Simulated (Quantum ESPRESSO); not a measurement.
# Au: Eliashberg function

Au, cubic, space group Fm3̄m (No. 225); a = 4.080 Å. Computed with PBEsol in Quantum ESPRESSO: phonons by linear response on 4 × 4 × 4 wavevectors and couplings interpolated to a 40 × 40 × 40 mesh.

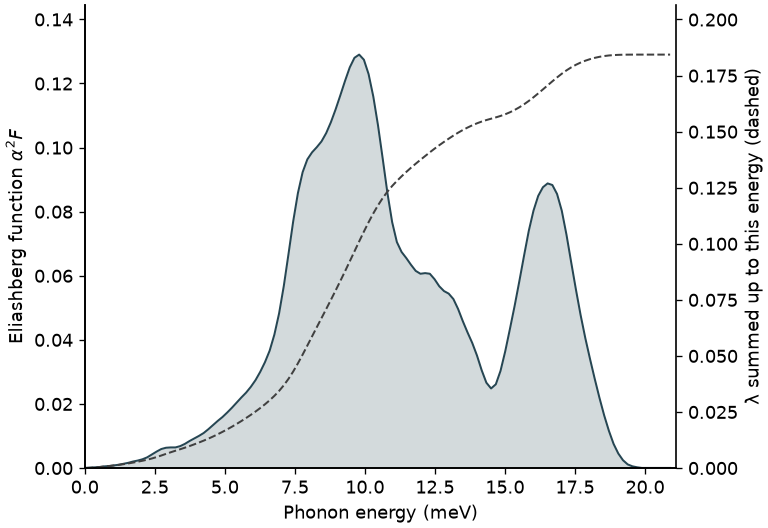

α²F counts the phonons at each energy, weighted by how strongly they scatter electrons at the Fermi level; λ is twice the integral of α²F(ω)/ω. The dashed line ends at λ = 0.18. Half of it comes from phonons under 9.5 meV. The logarithmic mean of the phonon energies, weighted by the coupling, is 9.1 meV.

Spin–orbit coupling is left out; with Au in the crystal it can change these values noticeably.

Measured cost of this study's runs, whether or not they are used above (PBEsol, Au, 1 atom, cutoff 1034 eV), all on 8 MPI ranks of Arm Neoverse V2, shared host:

| program | run | k-mesh | q-mesh | fine q-mesh | dense mesh | wall time |
| --- | --- | --- | --- | --- | --- | --- |
| Quantum ESPRESSO's pw.x | SCF | 12×12×12 | – | – | – | 2.7 s |
| Quantum ESPRESSO's ph.x | phonons by linear response | 12×12×12 | 4×4×4 | – | – | 8 min |
| Quantum ESPRESSO's epw.x | Eliashberg function and coupling | 8×8×8 | 4×4×4 | 20×20×20 | 40×40×40 | 17 s |

Each time is that of one step. Some steps read the files of earlier runs, which need not all be listed here.

[This study's Quantum ESPRESSO runs used version 7.5.]
